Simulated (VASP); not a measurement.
**CrSiTe3: the band gap up a ladder of functionals**

Which functional reproduces the measured band gap of CrSiTe3, and what does it cost? The levels: LDA, PBEsol, r2SCAN, TB-mBJ, BLYP, HSE06, PBEsol + SOC and TB-mBJ + SOC. The start is a computed cell from the Materials Project.

Calculated with VASP 6.6.1; LDA, spin-polarised from a ferromagnetic start; plane waves and PAW (Cr_pv, Si, Te), in the first sound run; inputs show where later runs differ.

The experiments to compare with:

“Terahertz emission in the van der Waals magnet CrSiTe3” (2019, arxiv:1912.01123) reports for CrSiTe3, layered rhombohedral R-3, by UV-visible absorption (self-flux grown single crystal, 300 K): band gap (indirect gap from (alpha l h nu)^0.5 plot) about 0.4 ± 0.03 eV [Indirect gap extrapolated from a room-temperature absorption plot; phonon-assisted onset].

### 1. Starting point

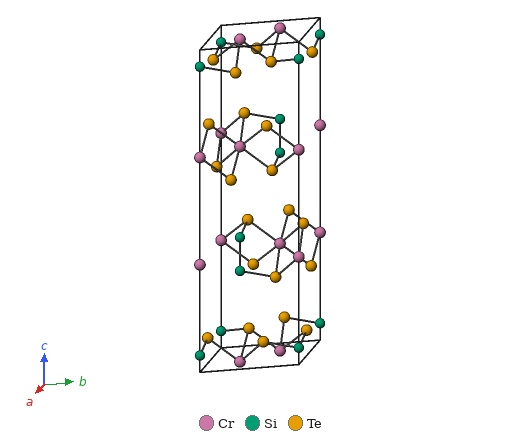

The cell as given, slightly off an axis (chromium pink, silicon teal, tellurium orange). This picture shows the conventional cell, with its axes. Bonds to atoms that aren't drawn are left out. Some periodic images of atoms are drawn too.

Structure file:

```xyz
10
Lattice="3.4153 1.9718 7.2577 -3.4153 1.9718 7.2577 0.0000 -3.9436 7.2577" Properties=species:S:1:pos:R:3 pbc="T T T"
Cr    0.0000    0.0000   14.5049
Cr    0.0000    0.0000    7.2681
Si    0.0000    0.0000    1.1366
Si    0.0000    0.0000   20.6364
Te    2.1978   -0.1590    8.9892
Te   -0.9612    1.9829    8.9892
Te   -1.2367   -1.8239    8.9892
Te    1.2367    1.8239   12.7838
Te    0.9612   -1.9829   12.7838
Te   -2.1978    0.1590   12.7838
```

### 2. Bands with LDA, k 3×3×3

Levels along the symmetry lines show where the bands peak and cross; KPOINTS_OPT computes them in the converged potential. LDA, the lowest rung, knows the local density alone.

Input file INCAR:

```
SYSTEM = CrSiTe3
PREC = Accurate
ENCUT = 400
EDIFF = 1E-06
NELM = 100
ISMEAR = 0
SIGMA = 0.02
LREAL = .FALSE.
ALGO = Normal
GGA = CA
NBANDS = 67
ISPIN = 2
MAGMOM = 3 3 0 0 0 0 0 0 0 0
LASPH = .TRUE.
LMAXMIX = 4
LORBIT = 11
LWAVE = .FALSE.
LCHARG = .FALSE.
KPAR = 2
NCORE = 4
```

Input file POSCAR:

```
CrSiTe3
1.0
    3.4152614328      1.9718021076      7.2576780084
   -3.4152614328      1.9718021076      7.2576780084
    0.0000000000     -3.9436042152      7.2576780084
Cr Si Te
2 2 6
Direct
    0.6661873000      0.6661873000      0.6661873000
    0.3338127000      0.3338127000      0.3338127000
    0.0522024200      0.0522024200      0.0522024200
    0.9477975800      0.9477975800      0.9477975800
    0.7211835100      0.0776504400      0.4397477900
    0.4397477900      0.7211835100      0.0776504400
    0.0776504400      0.4397477900      0.7211835100
    0.9223495600      0.5602522100      0.2788164900
    0.5602522100      0.2788164900      0.9223495600
    0.2788164900      0.9223495600      0.5602522100
```

Input file KPOINTS:

```
Automatic mesh
0
Gamma
3 3 3
0 0 0
```

Input file KPOINTS_OPT:

```
Line mode
12
Line-mode
Reciprocal
  0.00000000   0.00000000   0.00000000 GAMMA
  0.50000000   0.00000000   0.00000000 L

  0.50000000   0.00000000   0.00000000 L
  0.50000000   0.21587515  -0.21587515 B1

  0.78412485   0.50000000   0.21587515 B
  0.50000000   0.50000000   0.50000000 Z

  0.50000000   0.50000000   0.50000000 Z
  0.00000000   0.00000000   0.00000000 GAMMA

  0.00000000   0.00000000   0.00000000 GAMMA
  0.35793758   0.00000000  -0.35793758 X

  0.64206242   0.35793758   0.00000000 Q
  0.50000000   0.50000000   0.00000000 F

  0.50000000   0.50000000   0.00000000 F
  0.64206242   0.64206242   0.21587515 P1

  0.64206242   0.64206242   0.21587515 P1
  0.50000000   0.50000000   0.50000000 Z

  0.50000000   0.00000000   0.00000000 L
  0.78412485   0.35793758   0.35793758 P
```

The projector-augmented-wave data sets are Cr_pv, Si and Te (PBE family, release 64).

Command:

```bash
$ mpirun -np 8 vasp_std
```

Output:

```text
[banner, memory and clock lines left out]
running    8 mpi-ranks, on    1 nodes
 distrk:  each k-point on    4 cores,    2 groups
 distr:  one band on    4 cores,    1 groups

 POSCAR found type information on POSCAR CrSiTe
 POSCAR found :  3 types and      10 ions
|                                                                             |
|               ----> ADVICE to this user running VASP <----                  |
|                                                                             |
|     You enforced a specific xc type in the INCAR file but a different       |
|     [... a line on the potential file left out ...]
|     I HOPE YOU KNOW WHAT YOU ARE DOING!                                     |
|                                                                             |

 LDA part: xc-table for (Slater(with rela. corr.)+CA(PZ))
 , standard interpolation
 POSCAR, INCAR and KPOINTS ok, starting setup
 FFT: planning ... GRIDC
 FFT: planning ... GRID_SOFT
 FFT: planning ... GRID
 WAVECAR not read
 entering main loop
       N       E                     dE             d eps       ncg     rms          rms(c)
DAV:   1     0.360144313579E+03    0.36014E+03   -0.25082E+04  1784   0.708E+02
DAV:   2    -0.304824755598E+02   -0.39063E+03   -0.36504E+03  1802   0.182E+02
DAV:   3    -0.584328986377E+02   -0.27950E+02   -0.27433E+02  1964   0.512E+01
DAV:   4    -0.590800576046E+02   -0.64716E+00   -0.64625E+00  1936   0.757E+00
DAV:   5    -0.591083952731E+02   -0.28338E-01   -0.28335E-01  2512   0.142E+00    0.210E+01
DAV:   6    -0.674902614862E+02   -0.83819E+01   -0.19576E+01  1863   0.312E+01    0.455E+01
DAV:   7    -0.560610707440E+02    0.11429E+02   -0.32190E+01  1960   0.407E+01    0.122E+01
DAV:   8    -0.561957106414E+02   -0.13464E+00   -0.24502E+00  1848   0.479E+00    0.626E+00
DAV:   9    -0.560618208858E+02    0.13389E+00   -0.38065E-01  1938   0.311E+00    0.226E+00
DAV:  10    -0.560719322966E+02   -0.10111E-01   -0.74121E-02  1893   0.790E-01    0.105E+00
DAV:  11    -0.560728010087E+02   -0.86871E-03   -0.44178E-03  2088   0.263E-01    0.441E-01
DAV:  12    -0.560734214953E+02   -0.62049E-03   -0.13595E-03  1994   0.182E-01    0.207E-01
DAV:  13    -0.560734346166E+02   -0.13121E-04   -0.24719E-04  2000   0.477E-02    0.102E-01
DAV:  14    -0.560734498768E+02   -0.15260E-04   -0.46793E-05  1930   0.307E-02    0.367E-02
DAV:  15    -0.560734552029E+02   -0.53261E-05   -0.93753E-06  1824   0.105E-02    0.186E-02
DAV:  16    -0.560734562722E+02   -0.10693E-05   -0.22778E-06  1578   0.585E-03    0.897E-03
DAV:  17    -0.560734565061E+02   -0.23388E-06   -0.78468E-07  1040   0.422E-03
   1 F= -.56073457E+02 E0= -.56073457E+02  d E =-.163677E-26  mag=     6.0001
 Start KPOINTS_OPT (optional k-point list driver)
k-point batch [1-6\108]
       N       E                     dE             ncg
DAV:   1    -0.124216604754E+03   -0.17487E+04     1784
DAV:   2    -0.239489800672E+04   -0.22707E+04     1831
DAV:   3    -0.254532651545E+04   -0.15043E+03     1930
DAV:   4    -0.254864502708E+04   -0.33185E+01     1920
DAV:   5    -0.254881795246E+04   -0.17293E+00     2648
DAV:   6    -0.254881926585E+04   -0.13134E-02     1888
DAV:   7    -0.254881930147E+04   -0.35615E-04     2336
DAV:   8    -0.254881930193E+04   -0.46246E-06     1496
[...]
k-point batch [103-108\108]
       N       E                     dE             ncg
DAV:   1    -0.883305297501E+02   -0.69673E+04     1792
DAV:   2    -0.239605421118E+04   -0.23077E+04     1831
DAV:   3    -0.255687597697E+04   -0.16082E+03     1928
DAV:   4    -0.256056950829E+04   -0.36935E+01     1904
DAV:   5    -0.256075345164E+04   -0.18394E+00     2637
DAV:   6    -0.256075479966E+04   -0.13480E-02     1901
DAV:   7    -0.256075483355E+04   -0.33883E-04     2250
DAV:   8    -0.256075483391E+04   -0.36436E-06     1535
```

The job ended after 2.8 min (8 MPI ranks of Intel Xeon 6975P-C (Granite Rapids), shared host; peak memory 2.2 GiB; 22 min of CPU time).

The logs omit lines about the potential files and the build; timing stands in the text.

OUTCAR, selected parts (step 2):

```text
ion  position               nearest neighbor table
   1  0.666  0.666  0.666-   7 2.79   5 2.79   6 2.79  10 2.80   8 2.80   9 2.80
   2  0.334  0.334  0.334-   8 2.79  10 2.79   9 2.79   5 2.80   7 2.80   6 2.80
   3  0.052  0.052  0.052-   4 2.27   6 2.53   7 2.53   5 2.53
   4  0.948  0.948  0.948-   3 2.27   9 2.53   8 2.53  10 2.53
   5  0.721  0.078  0.440-   3 2.53   1 2.79   2 2.80
   6  0.440  0.721  0.078-   3 2.53   1 2.79   2 2.80
   7  0.078  0.440  0.721-   3 2.53   1 2.79   2 2.80
   8  0.922  0.560  0.279-   4 2.53   2 2.79   1 2.80
   9  0.560  0.279  0.922-   4 2.53   2 2.79   1 2.80
  10  0.279  0.922  0.560-   4 2.53   2 2.79   1 2.80

  LATTYP: Found a trigonal (rhomboedric) cell.
 ALAT       =     8.2598973528
 COS(alpha) =     0.6580767737

 Subroutine GETGRP returns: Found  6 space group operations
 (whereof  6 operations were pure point group operations)

The static configuration has the point symmetry S_6 .

 Found      6 irreducible k-points:

   k-points           NKPTS =      6   k-points in BZ     NKDIM =      6   number of bands    NBANDS=     67

   dimension x,y,z NGX =    54 NGY =   54 NGZ =   54
   dimension x,y,z NGXF=   108 NGYF=  108 NGZF=  108

   ENCUT  =  400.0 eV  29.40 Ry    5.42 a.u.  13.47 13.47 13.47*2*pi/ulx,y,z

   NELECT =      68.0000    total number of electrons

 k-points in reciprocal lattice and weights: Automatic mesh
   0.00000000  0.00000000  0.00000000       0.037
   0.33333333 -0.00000000  0.00000000       0.222
   0.33333333  0.33333333  0.00000000       0.222
  -0.33333333  0.33333333  0.00000000       0.222
   0.33333333  0.33333333  0.33333333       0.074
  -0.33333333  0.33333333  0.33333333       0.222

 average (electrostatic) potential at core
       1 -70.7457       2 -70.7457       3 -84.2719       4 -84.2719       5 -88.8918
       6 -88.8918       7 -88.8918       8 -88.8918       9 -88.8918      10 -88.8918

 E-fermi :   4.9002

 spin component 1
 k-point     1 :       0.0000    0.0000    0.0000
  band No.  band energies     occupation
    ...
     33       3.9398      1.00000
     34       4.0016      1.00000
     35       4.3333      1.00000
     36       4.7523      1.00000
     37       4.7523      1.00000
     38       5.7918      0.00000
     39       5.7918      0.00000
     40       6.4253      0.00000
     41       6.4253      0.00000
     42       7.0941      0.00000
    ...

 k-point     2 :       0.3333   -0.0000    0.0000
  band No.  band energies     occupation
    ...
     33       4.0215      1.00000
     34       4.0503      1.00000
     35       4.2105      1.00000
     36       4.2562      1.00000
     37       4.5136      1.00000
     38       5.5875      0.00000
     39       5.8251      0.00000
     40       6.0260      0.00000
     41       6.1460      0.00000
     42       7.4096      0.00000
    ...

 k-point     3 :       0.3333    0.3333    0.0000
  band No.  band energies     occupation
    ...
     33       3.9035      1.00000
     34       3.9949      1.00000
     35       4.1918      1.00000
     36       4.2746      1.00000
     37       4.4876      1.00000
     38       5.6136      0.00000
     39       5.7632      0.00000
     40       5.8901      0.00000
     41       6.1553      0.00000
     42       7.3978      0.00000
    ...

 k-point     4 :      -0.3333    0.3333    0.0000
  band No.  band energies     occupation
    ...
     33       3.9827      1.00000
     34       4.0030      1.00000
     35       4.1176      1.00000
     36       4.2571      1.00000
     37       4.3919      1.00000
     38       5.5884      0.00000
     39       5.9381      0.00000
     40       5.9836      0.00000
     41       6.4723      0.00000
     42       6.5019      0.00000
    ...

 k-point     5 :       0.3333    0.3333    0.3333
  band No.  band energies     occupation
    ...
     33       3.9610      1.00000
     34       3.9610      1.00000
     35       4.3600      1.00000
     36       4.7516      1.00000
     37       4.7516      1.00000
     38       5.6073      0.00000
     39       5.6073      0.00000
     40       6.4274      0.00000
     41       6.4274      0.00000
     42       7.1566      0.00000
    ...

 k-point     6 :      -0.3333    0.3333    0.3333
  band No.  band energies     occupation
    ...
     34       4.0873      1.00000
     35       4.1854      1.00000
     36       4.3047      1.00000
     37       4.5144      1.00000
     38       5.4824      0.00000
     39       5.6498      0.00000
     40       5.9860      0.00000
     41       6.1947      0.00000
     42       7.3992      0.00000
     43       7.5244      0.00000
    ...

  Total       -6.1289138     -6.1289138     -6.4040529     -0.0000000      0.0000000     -0.0000000
  in kB      -33.4855835    -33.4855835    -34.9888176     -0.0000001      0.0000000     -0.0000000
  external PRESSURE =     -33.9866615 kB  Pullay stress =       0.0000000 kB

  energy-cutoff  :      400.00
  volume of cell :      293.25
      direct lattice vectors                 reciprocal lattice vectors
     3.415261433  1.971802108  7.257678008     0.146401677  0.084525047  0.045928372
    -3.415261433  1.971802108  7.257678008    -0.146401677  0.084525047  0.045928372
     0.000000000 -3.943604215  7.257678008     0.000000000 -0.169050095  0.045928372

 POSITION                                       TOTAL-FORCE (eV/Angst)
 -----------------------------------------------------------------------------------
      0.00000      0.00000     14.50492         0.000000      0.000000     -0.005907
      0.00000      0.00000      7.26812         0.000000      0.000000      0.005907
      0.00000      0.00000      1.13661         0.000000      0.000000      0.020987
      0.00000      0.00000     20.63643         0.000000      0.000000     -0.020987
      2.19783     -0.15905      8.98923        -0.147013     -0.232034     -0.377185
     -0.96118      1.98290      8.98923         0.274454     -0.011300     -0.377185
     -1.23666     -1.82386      8.98923        -0.127441      0.243334     -0.377185
      1.23666      1.82386     12.78381         0.127441     -0.243334      0.377185
      0.96118     -1.98290     12.78381        -0.274454      0.011300      0.377185
     -2.19783      0.15905     12.78381         0.147013      0.232034      0.377185
 -----------------------------------------------------------------------------------
    total drift:                               -0.000000      0.000000      0.000000

  FREE ENERGIE OF THE ION-ELECTRON SYSTEM (eV)
  ---------------------------------------------------
  free  energy   TOTEN  =       -56.0734565061 eV

  energy  without entropy=      -56.0734565061  energy(sigma->0) =      -56.07345651

 total charge
# of ion       s       p       d       tot
------------------------------------------
    1        0.238   6.210   4.089  10.537
    2        0.238   6.210   4.089  10.537
    3        0.776   0.854   0.000   1.630
    4        0.776   0.854   0.000   1.630
    5        1.388   1.975   0.036   3.399
    6        1.388   1.975   0.036   3.399
    7        1.388   1.975   0.036   3.399
    8        1.388   1.975   0.036   3.399
    9        1.388   1.975   0.036   3.399
   10        1.388   1.975   0.036   3.399
--------------------------------------------------
tot         10.358  25.977   8.397  44.733

 magnetization (x)
# of ion       s       p       d       tot
------------------------------------------
    1        0.028   0.027   2.959   3.014
    2        0.028   0.027   2.959   3.014
    3        0.002   0.024   0.000   0.026
    4        0.002   0.024   0.000   0.026
    5       -0.000  -0.079   0.005  -0.075
    6       -0.000  -0.079   0.005  -0.075
    7       -0.000  -0.079   0.005  -0.075
    8       -0.000  -0.079   0.005  -0.075
    9       -0.000  -0.079   0.005  -0.075
   10       -0.000  -0.079   0.005  -0.075
--------------------------------------------------
tot          0.055  -0.373   5.948   5.631

[... 6 further parts left out ...]
```

The magnetic state follows from one typed start and may not be the lowest. Spin-orbit coupling is off here; with elements this heavy it splits and shifts levels by tenths of an eV or more. The valence top and the conduction bottom belong to opposite spins. The PAW data sets were made with PBE, though LDA sets exist; this is a small mismatch. At this level the cell is under a tension of 3.4 GPa, so at these settings it is away from equilibrium.

This step gave:

```yaml
scf_cycles: 17
electrons: 68
bands: 67
irreducible_k_points: 6
symmetry_operations: 6
free_energy_toten: -56.0735 eV
fermi_energy: 4.900 eV
pressure: -3.399 GPa
moment_of_the_cell_from_the_last_line_of_the_log: 6.000 μB
metallic: no
least_gap_on_mesh_and_path: 0.4586 eV
least_direct_gap_on_mesh_and_path: 0.7758 eV
valence_top_at_k: 0.1818, 0.1818, 0.1818
conduction_bottom_at_k: 0.5, 0.1570, -0.1570
least_direct_gap_at_k: 0.6808, 0.5, 0.3192
```

Spin up. Electronic bands along the path, in eV, zero at the valence-band top; v1 is the highest filled band, c1 the lowest empty one:

| point | v4 | v3 | v2 | v1 | c1 | c2 | c3 | c4 |
| --- | --- | --- | --- | --- | --- | --- | --- | --- |
| Γ | -0.75 | -0.42 | 0.00 | 0.00 | 1.04 | 1.04 | 1.67 | 1.67 |
| L | -0.66 | -0.62 | -0.50 | -0.24 | 0.69 | 1.20 | 1.25 | 1.40 |
| B1 | -0.76 | -0.63 | -0.46 | -0.35 | 0.78 | 1.03 | 1.38 | 1.61 |
| jump to B | -0.76 | -0.63 | -0.46 | -0.35 | 0.78 | 1.03 | 1.38 | 1.61 |
| Z | -0.79 | -0.41 | -0.01 | -0.01 | 0.78 | 0.78 | 1.66 | 1.66 |
| Γ | -0.75 | -0.42 | 0.00 | 0.00 | 1.04 | 1.04 | 1.67 | 1.67 |
| X | -0.76 | -0.63 | -0.50 | -0.37 | 0.80 | 1.18 | 1.24 | 1.69 |
| jump to Q | -0.76 | -0.63 | -0.50 | -0.37 | 0.80 | 1.18 | 1.24 | 1.69 |
| F | -0.72 | -0.64 | -0.43 | -0.41 | 0.64 | 1.03 | 1.42 | 1.47 |
| P1 | -0.67 | -0.60 | -0.47 | -0.34 | 0.71 | 0.92 | 1.36 | 1.46 |
| Z | -0.79 | -0.41 | -0.01 | -0.01 | 0.78 | 0.78 | 1.66 | 1.66 |
| jump to L | -0.66 | -0.62 | -0.50 | -0.24 | 0.69 | 1.20 | 1.25 | 1.40 |
| P | -0.67 | -0.60 | -0.47 | -0.34 | 0.71 | 0.92 | 1.36 | 1.46 |

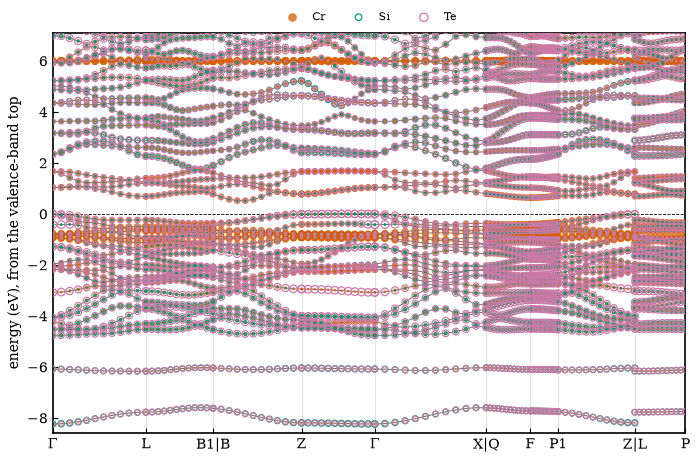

Electronic bands along the path; dots are coloured as in the legend, and their area grows with the weight.

Spin down. Electronic bands along the path, in eV, zero at the valence-band top; v1 is the highest filled band, c1 the lowest empty one:

| point | v4 | v3 | v2 | v1 | c1 | c2 | c3 | c4 |
| --- | --- | --- | --- | --- | --- | --- | --- | --- |
| Γ | -1.06 | -0.43 | -0.03 | -0.03 | 1.22 | 1.36 | 1.36 | 1.63 |
| L | -1.22 | -1.13 | -1.04 | -0.55 | 0.55 | 1.31 | 1.42 | 1.62 |
| B1 | -1.29 | -0.88 | -0.84 | -0.73 | 0.53 | 1.06 | 1.10 | 1.71 |
| jump to B | -1.29 | -0.88 | -0.84 | -0.73 | 0.53 | 1.06 | 1.10 | 1.71 |
| Z | -1.04 | -1.04 | -0.06 | -0.06 | 1.37 | 1.37 | 1.40 | 1.66 |
| Γ | -1.06 | -0.43 | -0.03 | -0.03 | 1.22 | 1.36 | 1.36 | 1.63 |
| X | -1.15 | -1.05 | -0.78 | -0.70 | 0.48 | 1.02 | 1.07 | 1.73 |
| jump to Q | -1.15 | -1.05 | -0.78 | -0.70 | 0.48 | 1.02 | 1.07 | 1.73 |
| F | -1.33 | -1.21 | -1.06 | -0.69 | 0.60 | 1.30 | 1.43 | 1.64 |
| P1 | -1.39 | -1.15 | -0.90 | -0.72 | 0.66 | 1.35 | 1.41 | 1.65 |
| Z | -1.04 | -1.04 | -0.06 | -0.06 | 1.37 | 1.37 | 1.40 | 1.66 |
| jump to L | -1.22 | -1.13 | -1.04 | -0.55 | 0.55 | 1.31 | 1.42 | 1.62 |
| P | -1.39 | -1.15 | -0.90 | -0.72 | 0.66 | 1.35 | 1.41 | 1.65 |

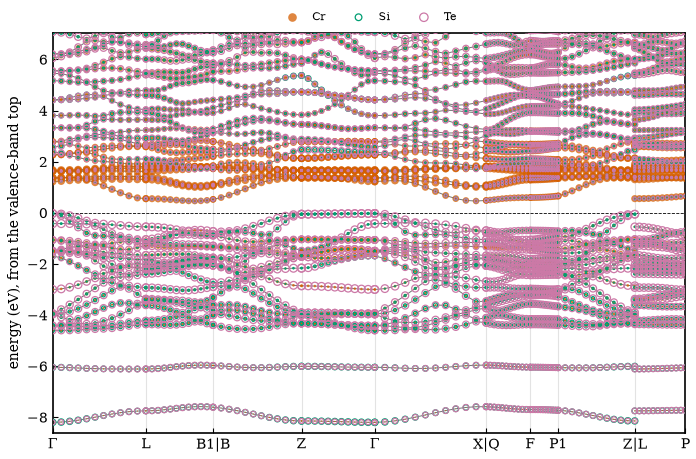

Electronic bands along the path; dots are coloured as in the legend, and their area grows with the weight.

Spin moment in the PAW sphere by atom:

| atom | spin moment in the PAW sphere (μB) |
| --- | --- |
| Cr1 | 3.01 |
| Cr2 | 3.01 |
| Si3 | 0.03 |
| Si4 | 0.03 |
| Te5 | -0.07 |
| Te6 | -0.07 |
| Te7 | -0.07 |
| Te8 | -0.07 |
| Te9 | -0.07 |
| Te10 | -0.07 |

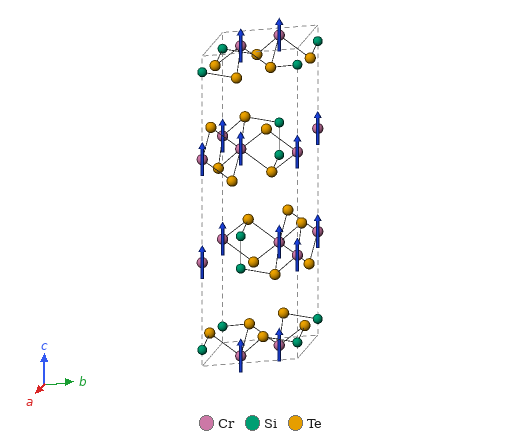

Spin moment in the PAW sphere as arrows, the longest 3.01 μB. Up and down stand for the sign. Arrows give size and sign along the axis of quantisation, drawn up and down the page. Bonds to atoms that aren't drawn are left out. Some periodic images of atoms are drawn too.

Force by atom:

| atom | x (eV/Å) | y (eV/Å) | z (eV/Å) | size |
| --- | --- | --- | --- | --- |
| Cr1 | 0.000 | 0.000 | -0.006 | 0.006 |
| Cr2 | 0.000 | 0.000 | 0.006 | 0.006 |
| Si3 | 0.000 | 0.000 | 0.021 | 0.021 |
| Si4 | 0.000 | 0.000 | -0.021 | 0.021 |
| Te5 | -0.147 | -0.232 | -0.377 | 0.467 |
| Te6 | 0.274 | -0.011 | -0.377 | 0.467 |
| Te7 | -0.127 | 0.243 | -0.377 | 0.467 |
| Te8 | 0.127 | -0.243 | 0.377 | 0.467 |
| Te9 | -0.274 | 0.011 | 0.377 | 0.467 |
| Te10 | 0.147 | 0.232 | 0.377 | 0.467 |

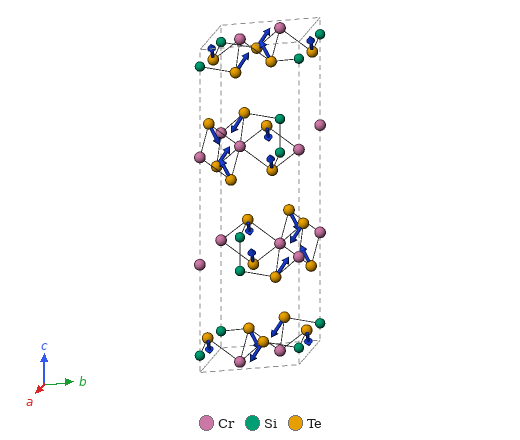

Force as arrows, the longest 0.467 eV/Å. Bonds to atoms that aren't drawn are left out. Some periodic images of atoms are drawn too.

The gap is 0.46 eV, between states of opposite spin.

(Continued in part 2 of 6.)

[Lines on the potential files, build, host, timing and source positions are cut from VASP's logs without a mark.]

[Logs are printed without paths, hosts, clocks, repeated set-up lines and the standing remarks that a program may print on its own settings, such as how far it seeks lower states.]

[Hosts, paths, dates, database ids (printed as entryN), source tags and the programs' standing remarks are cut or masked in the printed files.]

[A measured line is paired with the nearest computed mode of its activity, which favours agreement.]

[In band tables of VASP the shares of atoms and orbitals are scaled to a sum of 1 inside the atoms' spheres.]
